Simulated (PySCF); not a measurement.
# CCl₃F: core binding energies at several levels of theory

How much do the core binding energies of CCl₃F (`FC(Cl)(Cl)Cl`) depend on the level of theory, and what does each level cost?

Programs: PySCF 2.14.0, with density-fitted response routines of our own. Each step states its level of theory. These are calculated values for one molecule in the gas phase, unless marked as measured. Atoms are numbered from 0 throughout.

**The experiment to reproduce.**

From Cunha, Hait, Kang, Mao, Head-Gordon, J. Phys. Chem. Lett. 2022, 13, 3438 (arXiv:2111.08405), for the gas: Cl1s binding energy of Cl2 2829.3 eV.

The runs below are set against these values where they give the same quantity.

### Step 1. Starting geometry

5 atoms, charge 0, multiplicity 1; geometry from: GFN2-xTB. The atoms were then displaced at random by about 0.01 Å, so the start is not that level's minimum.

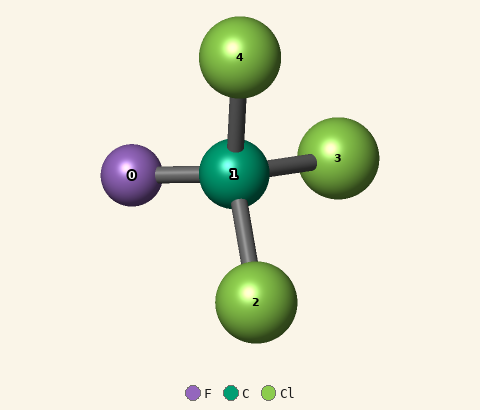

As it starts; fluorine purple, carbon teal, chlorine green, atoms numbered.

### Step 2. Optimising the geometry at PBE0-D3(BJ)/def2-SVP

Job settings and geometry (Å):

```
{"job": {"xc": "PBE0", "basis": "def2-SVP", "d3": "d3bj", "grid": 1, "shake": 0.01, "kind": "geom"}, "charge": 0, "multiplicity": 1}
F      0.080710    -0.166600     1.400240
C     -0.001040    -0.010840     0.064570
Cl    -0.478130     1.658240    -0.321300
Cl     1.635980    -0.368360    -0.607400
Cl    -1.203950    -1.146420    -0.574000
```

Started as:

```console
$ OMP_NUM_THREADS=1 python probes_run.py task.json out
```

The driver reads the jobs from task.json and runs them one after another.

The log of the run:

```text
step   0  E = -1517.39973234  max force = 0.018828
step   1  E = -1517.38539504  max force = 0.074038
step   2  E = -1517.39717180  max force = 0.028251
step   3  E = -1517.40072065  max force = 0.007234
step   4  E = -1517.40096363  max force = 0.002024
step   5  E = -1517.40098823  max force = 0.000574
step   6  E = -1517.40099049  max force = 0.000232
optimisation converged
```

Run time: 13 s. Hardware: 1 thread of Intel Xeon 6975P-C, shared host; peak memory 0.36 GiB.

Step by step: (the energy doesn't fall at every step)

```csv
step,energy from step 0 (eV),largest force component (eV/Å)
0,0.0000,0.9682
1,0.3901,3.8072
2,0.0697,1.4527
3,-0.0269,0.3720
4,-0.0335,0.1041
5,-0.0342,0.0295
6,-0.0342,0.0119
```

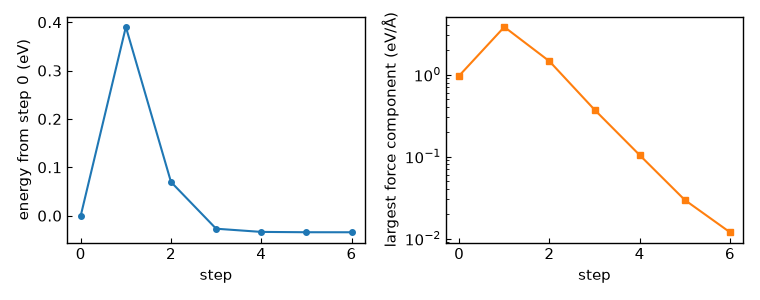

Energy and force, step by step.

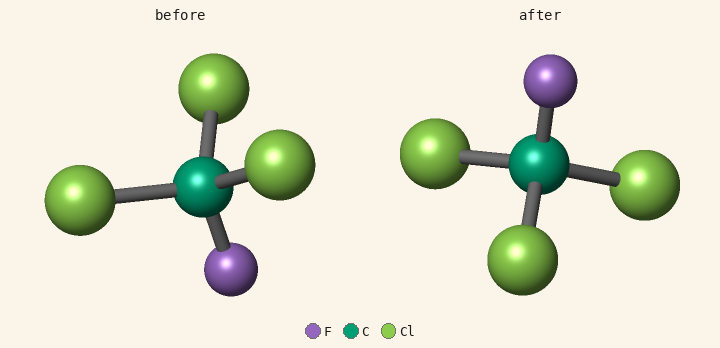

Before and after, at one scale.

Distances of close pairs at the start and the end, largest changes first:

```csv
bond,before (Å),after (Å),change (Å)
C1–Cl3,1.805,1.767,-0.039
F0–C1,1.347,1.326,-0.021
C1–Cl2,1.778,1.766,-0.012
C1–Cl4,1.773,1.767,-0.006
```

The end geometry stands in the next job.

```csv
at the end point,value
point group (found at 0.08 Å tolerance),C3v
"rotational constants (GHz, main isotopes)","2.461, 2.461, 1.719"
dipole moment (D),0.30
```

### Step 3. Core holes by ΔSCF: SCAN, X2C

Job settings and geometry (Å):

```
{"job": {"kind": "xps"}, "charge": 0, "multiplicity": 1}
F      0.132129     0.655705    -1.233961
C      0.013648     0.027713    -0.071598
Cl     1.222264     0.672586     1.043688
Cl    -1.613070     0.307878     0.558031
Cl     0.279958    -1.699699    -0.332733
```

With the program's defaults for keys left out, this is: delta-SCF UKS SCAN, pcX-2 on the ionised atom, pcseg-1 elsewhere, spin-free X2C.

The log of the run:

```text
ground state, core basis on atom 0 (F), 113 functions
  cycle   1  E = -1522.37665471  |g| = 7.46e-01
  cycle   2  E = -1522.01102772  |g| = 1.59e+00
  cycle   3  E = -1522.48442443  |g| = 6.76e-02
  cycle   4  E = -1522.48501630  |g| = 4.83e-02
  cycle   5  E = -1522.48547314  |g| = 1.82e-02
  cycle   6  E = -1522.48553696  |g| = 1.88e-03
  cycle   7  E = -1522.48554116  |g| = 4.82e-04
  E(ground) = -1522.49447888 Eh
hole in F 1s of atom 0
  cycle   1  E = -1496.06071244  |g| = 2.58e+00
  cycle   2  E = -1495.47013700  |g| = 2.41e+00
  cycle   3  E = -1496.59575170  |g| = 8.37e-01
  cycle   4  E = -1496.78336105  |g| = 6.20e-01
  cycle   5  E = -1496.95955386  |g| = 4.53e-02
  cycle   6  E = -1496.96020584  |g| = 2.08e-02
  cycle   7  E = -1496.96043245  |g| = 2.90e-03
  cycle   8  E = -1496.96043497  |g| = 8.51e-04
  cycle   9  E = -1496.96043643  |g| = 2.69e-04
  E(ion) = -1496.97275572 Eh   <S^2> = 0.7576   hole on atom = 1.000   binding energy = 694.481 eV
ground state, core basis on atom 1 (C), 113 functions
  cycle   1  E = -1522.45222224  |g| = 1.13e-01
  cycle   2  E = -1522.44846849  |g| = 1.79e-01
  cycle   3  E = -1522.45366748  |g| = 2.00e-02
  cycle   4  E = -1522.45370820  |g| = 1.26e-02
  cycle   5  E = -1522.45374216  |g| = 1.73e-03
  cycle   6  E = -1522.45374276  |g| = 1.37e-04
  E(ground) = -1522.45843266 Eh
hole in C 1s of atom 1
  cycle   1  E = -1510.93168448  |g| = 1.52e+00
  cycle   2  E = -1507.58897444  |g| = 3.10e+00
  cycle   3  E = -1511.30168157  |g| = 6.74e-01
  cycle   4  E = -1511.39559903  |g| = 5.63e-01
  cycle   5  E = -1511.50418829  |g| = 1.34e-01
  cycle   6  E = -1511.51094124  |g| = 2.01e-02
  cycle   7  E = -1511.51115278  |g| = 7.34e-03
  cycle   8  E = -1511.51120212  |g| = 3.58e-03
  cycle   9  E = -1511.51121949  |g| = 1.88e-03
  cycle  10  E = -1511.51122599  |g| = 6.70e-04
  cycle  11  E = -1511.51122607  |g| = 3.18e-04
  E(ion) = -1511.50785369 Eh   <S^2> = 0.7953   hole on atom = 1.000   binding energy = 297.980 eV
ground state, core basis on atom 2 (Cl), 124 functions
  cycle   1  E = -1522.62371590  |g| = 4.86e-01
  cycle   2  E = -1522.62384754  |g| = 4.99e-02
  cycle   3  E = -1522.62367541  |g| = 4.89e-02
  cycle   4  E = -1522.62401680  |g| = 1.67e-02
  cycle   5  E = -1522.62406946  |g| = 3.34e-03
  cycle   6  E = -1522.62407251  |g| = 7.90e-04
  cycle   7  E = -1522.62407487  |g| = 1.73e-04
  E(ground) = -1522.61798121 Eh
hole in Cl 1s of atom 2
  cycle   1  E = -1417.38152254  |g| = 5.47e+00
  cycle   2  E = -1416.65292404  |g| = 2.49e+00
  cycle   3  E = -1417.06948298  |g| = 1.61e+00
  cycle   4  E = -1418.60454067  |g| = 2.19e-01
  cycle   5  E = -1418.60325410  |g| = 2.09e-01
  cycle   6  E = -1418.62173917  |g| = 6.05e-02
  cycle   7  E = -1418.62324509  |g| = 1.69e-02
  cycle   8  E = -1418.62334281  |g| = 9.65e-03
  cycle   9  E = -1418.62337741  |g| = 2.06e-03
  cycle  10  E = -1418.62337781  |g| = 6.22e-04
  cycle  11  E = -1418.62337814  |g| = 2.65e-04
  E(ion) = -1418.62311644 Eh   <S^2> = 0.7530   hole on atom = 1.000   binding energy = 2829.844 eV
hole in Cl 2p of atom 2
  cycle   1  E = -1514.51645519  |g| = 1.70e+00
  cycle   2  E = -1513.29861333  |g| = 1.73e+00
  cycle   3  E = -1514.51604447  |g| = 8.68e-01
  cycle   4  E = -1514.95002769  |g| = 2.33e-01
  cycle   5  E = -1514.96895212  |g| = 1.48e-01
  cycle   6  E = -1514.97903012  |g| = 2.41e-02
  cycle   7  E = -1514.97919258  |g| = 1.55e-02
  cycle   8  E = -1514.97927457  |g| = 5.38e-03
  cycle   9  E = -1514.97928333  |g| = 9.26e-04
  cycle  10  E = -1514.97928466  |g| = 2.41e-04
  E(ion) = -1514.97878313 Eh   <S^2> = 0.7524   hole on atom = 1.001   binding energy = 207.873 eV
  2p3/2 = 207.265 eV   2p1/2 = 208.919 eV
```

Run time: 6.7 s. Hardware: 1 thread of Intel Xeon 6975P-C, shared host; peak memory 0.37 GiB.

The holes in one table. −ε is the ground-state orbital energy:

```csv
hole,stands for,environment,ΔSCF (eV; 2p as the shell's mean),−ε (eV),⟨S²⟩,measured (eV)
F1s on F0,F0,fluorine on an sp3 carbon,694.48,668.7,0.758,–
C1s on C1,C1,fully substituted sp3 carbon bonded to 3 Cl and F,297.98,281.2,0.795,–
Cl1s on Cl2,"Cl2, Cl3, Cl4",chlorine bonded to C,2829.84,2764.7,0.753,2829.30
Cl2p on Cl2,"Cl2, Cl3, Cl4",chlorine bonded to C,207.82,194.6,0.752,–
```

Measured: gas; Cunha, Hait, Kang, Mao, Head-Gordon, J. Phys. Chem. Lett. 2022, 13, 3438 (arXiv:2111.08405).

Each hole run stands for the others of its class of like atoms.

With the spin-orbit splitting: Cl2 2p3/2 207.26, 2p1/2 208.92 eV. The table gives each 2p level as the mean over the whole 2p shell (two parts 2p3/2, one part 2p1/2), which differs a little from the single hole in the log.

### Step 4. Core holes by ΔSCF: r2SCAN, X2C

Settings changed since step 3:

```diff
@@ -1,2 +1,2 @@
-{"job": {"kind": "xps"}, "charge": 0, "multiplicity": 1}
+{"job": {"kind": "xps", "xc": "r2SCAN"}, "charge": 0, "multiplicity": 1}
 F      0.132129     0.655705    -1.233961
```

Method: delta-SCF UKS r2SCAN, pcX-2 on the ionised atom, pcseg-1 elsewhere, spin-free X2C.

The log of the run:

```text
ground state, core basis on atom 0 (F), 113 functions
  cycle   1  E = -1522.11267614  |g| = 7.32e-01
  cycle   2  E = -1521.72486144  |g| = 1.60e+00
  cycle   3  E = -1522.22092038  |g| = 7.23e-02
  cycle   4  E = -1522.22137520  |g| = 5.61e-02
  cycle   5  E = -1522.22199855  |g| = 1.65e-02
  cycle   6  E = -1522.22205444  |g| = 1.08e-03
  cycle   7  E = -1522.22205396  |g| = 2.45e-04
  E(ground) = -1522.22457810 Eh
hole in F 1s of atom 0
  cycle   1  E = -1495.79767397  |g| = 2.58e+00
  cycle   2  E = -1495.15614195  |g| = 2.45e+00
  cycle   3  E = -1496.32051505  |g| = 8.58e-01
  cycle   4  E = -1496.51612354  |g| = 6.44e-01
  cycle   5  E = -1496.70428241  |g| = 4.84e-02
  cycle   6  E = -1496.70502782  |g| = 2.20e-02
  cycle   7  E = -1496.70529098  |g| = 2.56e-03
  cycle   8  E = -1496.70529537  |g| = 4.97e-04
  E(ion) = -1496.70775108 Eh   <S^2> = 0.7570   hole on atom = 1.000   binding energy = 694.348 eV
ground state, core basis on atom 1 (C), 113 functions
  cycle   1  E = -1522.18027063  |g| = 1.26e-01
  cycle   2  E = -1522.17493957  |g| = 2.06e-01
  cycle   3  E = -1522.18223621  |g| = 2.00e-02
  cycle   4  E = -1522.18225427  |g| = 1.74e-02
  cycle   5  E = -1522.18232557  |g| = 9.53e-04
  cycle   6  E = -1522.18232487  |g| = 1.30e-04
  E(ground) = -1522.18511200 Eh
hole in C 1s of atom 1
  cycle   1  E = -1510.66612243  |g| = 1.52e+00
  cycle   2  E = -1507.31700549  |g| = 3.09e+00
  cycle   3  E = -1511.03133658  |g| = 6.65e-01
  cycle   4  E = -1511.12510760  |g| = 5.48e-01
  cycle   5  E = -1511.23195884  |g| = 1.32e-01
  cycle   6  E = -1511.23870967  |g| = 2.04e-02
  cycle   7  E = -1511.23889789  |g| = 5.31e-03
  cycle   8  E = -1511.23891916  |g| = 2.03e-03
  cycle   9  E = -1511.23892574  |g| = 8.05e-04
  cycle  10  E = -1511.23892379  |g| = 2.94e-04
  E(ion) = -1511.24154207 Eh   <S^2> = 0.7806   hole on atom = 1.000   binding energy = 297.790 eV
ground state, core basis on atom 2 (Cl), 124 functions
  cycle   1  E = -1522.35532579  |g| = 5.05e-01
  cycle   2  E = -1522.35517009  |g| = 5.97e-02
  cycle   3  E = -1522.35388107  |g| = 9.30e-02
  cycle   4  E = -1522.35565863  |g| = 1.57e-02
  cycle   5  E = -1522.35570869  |g| = 3.61e-03
  cycle   6  E = -1522.35571079  |g| = 9.88e-04
  cycle   7  E = -1522.35571354  |g| = 1.24e-04
  E(ground) = -1522.35880527 Eh
hole in Cl 1s of atom 2
  cycle   1  E = -1417.14300479  |g| = 5.46e+00
  cycle   2  E = -1416.38102018  |g| = 2.48e+00
  cycle   3  E = -1416.77892328  |g| = 1.65e+00
  cycle   4  E = -1418.36557169  |g| = 1.82e-01
  cycle   5  E = -1418.36712584  |g| = 1.77e-01
  cycle   6  E = -1418.38032047  |g| = 5.48e-02
  cycle   7  E = -1418.38161024  |g| = 8.83e-03
  cycle   8  E = -1418.38164002  |g| = 4.44e-03
  cycle   9  E = -1418.38164709  |g| = 1.30e-03
  cycle  10  E = -1418.38164708  |g| = 2.06e-04
  E(ion) = -1418.38362567 Eh   <S^2> = 0.7518   hole on atom = 1.000   binding energy = 2829.309 eV
hole in Cl 2p of atom 2
  cycle   1  E = -1514.25651668  |g| = 1.65e+00
  cycle   2  E = -1513.02693228  |g| = 1.73e+00
  cycle   3  E = -1514.26704517  |g| = 8.59e-01
  cycle   4  E = -1514.69019887  |g| = 2.27e-01
  cycle   5  E = -1514.70813494  |g| = 1.48e-01
  cycle   6  E = -1514.71824030  |g| = 2.25e-02
  cycle   7  E = -1514.71840140  |g| = 1.29e-02
  cycle   8  E = -1514.71846499  |g| = 3.75e-03
  cycle   9  E = -1514.71847090  |g| = 7.71e-04
  cycle  10  E = -1514.71846984  |g| = 1.85e-04
  E(ion) = -1514.72093827 Eh   <S^2> = 0.7535   hole on atom = 1.001   binding energy = 207.837 eV
  2p3/2 = 207.090 eV   2p1/2 = 208.758 eV
```

Run time: 6.3 s. Hardware: 1 thread of Intel Xeon 6975P-C, shared host; peak memory 0.37 GiB.

The holes in one table. −ε is the ground-state orbital energy:

```csv
hole,stands for,environment,ΔSCF (eV; 2p as the shell's mean),−ε (eV),⟨S²⟩,measured (eV)
F1s on F0,F0,fluorine on an sp3 carbon,694.35,668.8,0.757,–
C1s on C1,C1,fully substituted sp3 carbon bonded to 3 Cl and F,297.79,280.8,0.781,–
Cl1s on Cl2,"Cl2, Cl3, Cl4",chlorine bonded to C,2829.31,2764.0,0.752,2829.30
Cl2p on Cl2,"Cl2, Cl3, Cl4",chlorine bonded to C,207.65,194.4,0.753,–
```

Measured: gas; Cunha, Hait, Kang, Mao, Head-Gordon, J. Phys. Chem. Lett. 2022, 13, 3438 (arXiv:2111.08405).

Each hole run stands for the others of its class of like atoms.

With the spin-orbit splitting: Cl2 2p3/2 207.09, 2p1/2 208.76 eV. The table gives each 2p level as the mean over the whole 2p shell (two parts 2p3/2, one part 2p1/2), which differs a little from the single hole in the log.

### Step 5. X-ray photoelectron lines: B3LYP, X2C

Settings changed since step 4:

```diff
@@ -1,2 +1,2 @@
-{"job": {"kind": "xps", "xc": "r2SCAN"}, "charge": 0, "multiplicity": 1}
+{"job": {"kind": "xps", "xc": "B3LYP"}, "charge": 0, "multiplicity": 1}
 F      0.132129     0.655705    -1.233961
```

Level: delta-SCF UKS B3LYP, pcX-2 on the ionised atom, pcseg-1 elsewhere, spin-free X2C.

The log of the run:

```text
ground state, core basis on atom 0 (F), 113 functions
  cycle   1  E = -1522.28318287  |g| = 8.28e-01
  cycle   2  E = -1521.87515130  |g| = 1.69e+00
  cycle   3  E = -1522.42976572  |g| = 6.51e-02
  cycle   4  E = -1522.42988108  |g| = 5.44e-02
  cycle   5  E = -1522.43046625  |g| = 1.16e-02
  cycle   6  E = -1522.43049143  |g| = 8.71e-04
  cycle   7  E = -1522.43049434  |g| = 1.35e-04
  E(ground) = -1522.43052771 Eh
hole in F 1s of atom 0
  cycle   1  E = -1496.01648384  |g| = 2.60e+00
  cycle   2  E = -1495.64767409  |g| = 2.33e+00
  cycle   3  E = -1496.70766568  |g| = 6.69e-01
  cycle   4  E = -1496.79352962  |g| = 5.35e-01
  cycle   5  E = -1496.92350450  |g| = 3.13e-02
  cycle   6  E = -1496.92385079  |g| = 1.37e-02
  cycle   7  E = -1496.92395775  |g| = 1.18e-03
  cycle   8  E = -1496.92395789  |g| = 2.78e-04
  E(ion) = -1496.92396012 Eh   <S^2> = 0.7552   hole on atom = 1.000   binding energy = 694.069 eV
ground state, core basis on atom 1 (C), 113 functions
  cycle   1  E = -1522.38855965  |g| = 9.26e-02
  cycle   2  E = -1522.38628003  |g| = 1.41e-01
  cycle   3  E = -1522.38970776  |g| = 1.13e-02
  cycle   4  E = -1522.38971621  |g| = 9.51e-03
  cycle   5  E = -1522.38973556  |g| = 4.09e-04
  E(ground) = -1522.38970246 Eh
hole in C 1s of atom 1
  cycle   1  E = -1510.87240796  |g| = 1.52e+00
  cycle   2  E = -1508.71489578  |g| = 2.75e+00
  cycle   3  E = -1511.37037058  |g| = 4.08e-01
  cycle   4  E = -1511.42498549  |g| = 2.20e-01
  cycle   5  E = -1511.44467371  |g| = 9.03e-02
  cycle   6  E = -1511.44727689  |g| = 8.08e-03
  cycle   7  E = -1511.44731620  |g| = 2.91e-03
  cycle   8  E = -1511.44732748  |g| = 1.25e-03
  cycle   9  E = -1511.44733123  |g| = 4.75e-04
  E(ion) = -1511.44726181 Eh   <S^2> = 0.7697   hole on atom = 1.000   binding energy = 297.759 eV
ground state, core basis on atom 2 (Cl), 124 functions
  cycle   1  E = -1522.56468332  |g| = 2.65e-01
  cycle   2  E = -1522.56466737  |g| = 5.74e-02
  cycle   3  E = -1522.56436068  |g| = 5.99e-02
  cycle   4  E = -1522.56503225  |g| = 1.43e-02
  cycle   5  E = -1522.56507384  |g| = 2.36e-03
  cycle   6  E = -1522.56507379  |g| = 4.69e-04
  E(ground) = -1522.56520321 Eh
hole in Cl 1s of atom 2
  cycle   1  E = -1417.41415779  |g| = 5.52e+00
  cycle   2  E = -1417.76860333  |g| = 2.22e+00
  cycle   3  E = -1418.26240341  |g| = 9.18e-01
  cycle   4  E = -1418.58052209  |g| = 4.10e-01
  cycle   5  E = -1418.64729542  |g| = 1.66e-01
  cycle   6  E = -1418.65876020  |g| = 2.13e-02
  cycle   7  E = -1418.65899749  |g| = 6.23e-03
  cycle   8  E = -1418.65901006  |g| = 1.89e-03
  cycle   9  E = -1418.65901123  |g| = 7.35e-04
  cycle  10  E = -1418.65901110  |g| = 1.05e-04
  E(ion) = -1418.65925992 Eh   <S^2> = 0.7514   hole on atom = 1.000   binding energy = 2827.425 eV
hole in Cl 2p of atom 2
  cycle   1  E = -1514.47849251  |g| = 1.66e+00
  cycle   2  E = -1514.39585934  |g| = 1.32e+00
  cycle   3  E = -1514.85139483  |g| = 4.08e-01
  cycle   4  E = -1514.92350902  |g| = 1.83e-01
  cycle   5  E = -1514.93688567  |g| = 5.46e-02
  cycle   6  E = -1514.93833198  |g| = 6.46e-03
  cycle   7  E = -1514.93835422  |g| = 1.35e-03
  cycle   8  E = -1514.93835339  |g| = 7.75e-04
  cycle   9  E = -1514.93835256  |g| = 3.18e-04
  E(ion) = -1514.93856358 Eh   <S^2> = 0.7535   hole on atom = 1.001   binding energy = 207.531 eV
  2p3/2 = 206.800 eV   2p1/2 = 208.460 eV
```

It took 10 s on 1 thread of Intel Xeon 6975P-C, shared host; peak memory 0.48 GiB.

Binding energies by hole, beside the orbital energy of the ground state; the difference holds orbital relaxation and, for a density functional, its self-interaction error:

```csv
hole,stands for,environment,ΔSCF (eV; 2p as the shell's mean),−ε (eV),⟨S²⟩,measured (eV)
F1s on F0,F0,fluorine on an sp3 carbon,694.07,674.1,0.755,–
C1s on C1,C1,fully substituted sp3 carbon bonded to 3 Cl and F,297.76,284.5,0.770,–
Cl1s on Cl2,"Cl2, Cl3, Cl4",chlorine bonded to C,2827.42,2773.2,0.751,2829.30
Cl2p on Cl2,"Cl2, Cl3, Cl4",chlorine bonded to C,207.35,197.3,0.753,–
```

Measured: gas; Cunha, Hait, Kang, Mao, Head-Gordon, J. Phys. Chem. Lett. 2022, 13, 3438 (arXiv:2111.08405).

Each hole run stands for the others of its class of like atoms.

With the spin-orbit splitting: Cl2 2p3/2 206.80, 2p1/2 208.46 eV. The table gives each 2p level as the mean over the whole 2p shell (two parts 2p3/2, one part 2p1/2), which differs a little from the single hole in the log.

### Step 6. Core holes by ΔSCF: PBE0, X2C

Settings changed since step 5:

```diff
@@ -1,2 +1,2 @@
-{"job": {"kind": "xps", "xc": "B3LYP"}, "charge": 0, "multiplicity": 1}
+{"job": {"kind": "xps", "xc": "PBE0"}, "charge": 0, "multiplicity": 1}
 F      0.132129     0.655705    -1.233961
```

With the program's defaults for keys left out, this is: delta-SCF UKS PBE0, pcX-2 on the ionised atom, pcseg-1 elsewhere, spin-free X2C.

The log of the run:

```text
ground state, core basis on atom 0 (F), 113 functions
  cycle   1  E = -1521.64361683  |g| = 8.16e-01
  cycle   2  E = -1521.30630329  |g| = 1.56e+00
  cycle   3  E = -1521.79027677  |g| = 5.39e-02
  cycle   4  E = -1521.79036533  |g| = 4.45e-02
  cycle   5  E = -1521.79075298  |g| = 8.61e-03
  cycle   6  E = -1521.79076610  |g| = 7.67e-04
  cycle   7  E = -1521.79076585  |g| = 1.69e-04
  E(ground) = -1521.79134016 Eh
hole in F 1s of atom 0
  cycle   1  E = -1495.39325372  |g| = 2.60e+00
  cycle   2  E = -1495.18193981  |g| = 2.20e+00
  cycle   3  E = -1496.13759152  |g| = 5.92e-01
  cycle   4  E = -1496.20505369  |g| = 4.64e-01
  cycle   5  E = -1496.30347885  |g| = 2.73e-02
  cycle   6  E = -1496.30376050  |g| = 1.06e-02
  cycle   7  E = -1496.30382352  |g| = 1.10e-03
  cycle   8  E = -1496.30382506  |g| = 2.92e-04
  E(ion) = -1496.30432800 Eh   <S^2> = 0.7558   hole on atom = 1.000   binding energy = 693.537 eV
ground state, core basis on atom 1 (C), 113 functions
  cycle   1  E = -1521.75113067  |g| = 1.09e-01
  cycle   2  E = -1521.74896813  |g| = 1.46e-01
  cycle   3  E = -1521.75252415  |g| = 1.58e-02
  cycle   4  E = -1521.75255468  |g| = 9.49e-03
  cycle   5  E = -1521.75257545  |g| = 5.03e-04
  cycle   6  E = -1521.75257524  |g| = 6.55e-05
  E(ground) = -1521.75303603 Eh
hole in C 1s of atom 1
  cycle   1  E = -1510.25068470  |g| = 1.52e+00
  cycle   2  E = -1508.43985064  |g| = 2.57e+00
  cycle   3  E = -1510.75084144  |g| = 3.99e-01
  cycle   4  E = -1510.80990743  |g| = 1.70e-01
  cycle   5  E = -1510.82226561  |g| = 6.70e-02
  cycle   6  E = -1510.82373271  |g| = 8.07e-03
  cycle   7  E = -1510.82378273  |g| = 3.27e-03
  cycle   8  E = -1510.82380271  |g| = 1.49e-03
  cycle   9  E = -1510.82380710  |g| = 4.63e-04
  E(ion) = -1510.82417807 Eh   <S^2> = 0.7777   hole on atom = 1.000   binding energy = 297.389 eV
ground state, core basis on atom 2 (Cl), 124 functions
  cycle   1  E = -1521.92551840  |g| = 3.25e-01
  cycle   2  E = -1521.92549641  |g| = 4.95e-02
  cycle   3  E = -1521.92512670  |g| = 5.89e-02
  cycle   4  E = -1521.92582261  |g| = 1.08e-02
  cycle   5  E = -1521.92584702  |g| = 1.52e-03
  cycle   6  E = -1521.92584936  |g| = 2.90e-04
  E(ground) = -1521.92628217 Eh
hole in Cl 1s of atom 2
  cycle   1  E = -1416.79635655  |g| = 5.51e+00
  cycle   2  E = -1417.30348978  |g| = 2.07e+00
  cycle   3  E = -1417.76576532  |g| = 7.75e-01
  cycle   4  E = -1417.98530590  |g| = 3.49e-01
  cycle   5  E = -1418.03450386  |g| = 1.28e-01
  cycle   6  E = -1418.04133318  |g| = 1.54e-02
  cycle   7  E = -1418.04145963  |g| = 4.81e-03
  cycle   8  E = -1418.04146678  |g| = 1.70e-03
  cycle   9  E = -1418.04146690  |g| = 4.90e-04
  E(ion) = -1418.04200447 Eh   <S^2> = 0.7514   hole on atom = 1.000   binding energy = 2826.835 eV
hole in Cl 2p of atom 2
  cycle   1  E = -1513.84552205  |g| = 1.65e+00
  cycle   2  E = -1513.86913811  |g| = 1.21e+00
  cycle   3  E = -1514.24601741  |g| = 3.41e-01
  cycle   4  E = -1514.29432449  |g| = 1.57e-01
  cycle   5  E = -1514.30422990  |g| = 4.36e-02
  cycle   6  E = -1514.30515114  |g| = 4.69e-03
  cycle   7  E = -1514.30516189  |g| = 1.17e-03
  cycle   8  E = -1514.30516281  |g| = 5.62e-04
  cycle   9  E = -1514.30516227  |g| = 2.97e-04
  E(ion) = -1514.30565985 Eh   <S^2> = 0.7541   hole on atom = 1.001   binding energy = 207.368 eV
  2p3/2 = 206.642 eV   2p1/2 = 208.298 eV
```

It took 9.4 s on 1 thread of Intel Xeon 6975P-C, shared host; peak memory 0.48 GiB.

The holes in one table. −ε is the ground-state orbital energy:

```csv
hole,stands for,environment,ΔSCF (eV; 2p as the shell's mean),−ε (eV),⟨S²⟩,measured (eV)
F1s on F0,F0,fluorine on an sp3 carbon,693.54,676.5,0.756,–
C1s on C1,C1,fully substituted sp3 carbon bonded to 3 Cl and F,297.39,286.0,0.778,–
Cl1s on Cl2,"Cl2, Cl3, Cl4",chlorine bonded to C,2826.84,2778.2,0.751,2829.30
Cl2p on Cl2,"Cl2, Cl3, Cl4",chlorine bonded to C,207.19,198.6,0.754,–
```

Measured: gas; Cunha, Hait, Kang, Mao, Head-Gordon, J. Phys. Chem. Lett. 2022, 13, 3438 (arXiv:2111.08405).

Each hole run stands for the others of its class of like atoms.

With the spin-orbit splitting: Cl2 2p3/2 206.64, 2p1/2 208.30 eV. The table gives each 2p level as the mean over the whole 2p shell (two parts 2p3/2, one part 2p1/2), which differs a little from the single hole in the log.

[end of part 1 of 4]
